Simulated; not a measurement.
# MgO: thermal expansion from first principles

Periclase (MgO, space group Fm3̄m, No. 225), a = 4.214 Å. Computed with PBEsol phonons in the quasi-harmonic approximation.

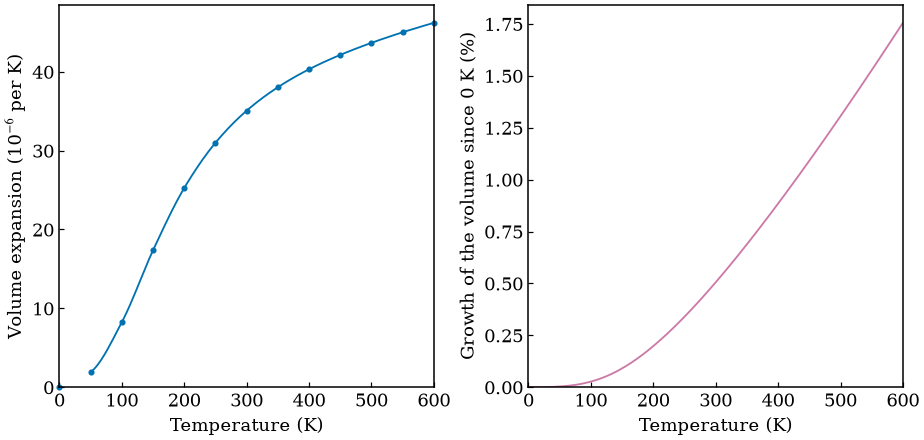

At 300 K the volume grows by 35.1 × 10⁻⁶ per kelvin, which is 11.7 × 10⁻⁶ for a length. From 0 to 600 K the volume grows by 1.76 % in all. These are quasi-harmonic values: phonons at several volumes, no other anharmonic effects.

Measured cost of this study's runs, whether or not they are used above (unnamed code, PBEsol, MgO, 2 atoms), all on 4 threads of Arm Neoverse V1, shared host:

| run | k-mesh | cutoff | q-mesh | wall time |
| --- | --- | --- | --- | --- |
| SCF | 8×8×8 | 420 eV | – | 0.34 s |
| cell relaxation | 10×10×10 | 420 eV | – | 1.5 s |
| cell relaxation | 12×12×12 | 420 eV | – | 1.3 s |
| DFPT phonons and thermal expansion | 12×12×12 | 487.2 eV | 2×2×2 | 2 min |
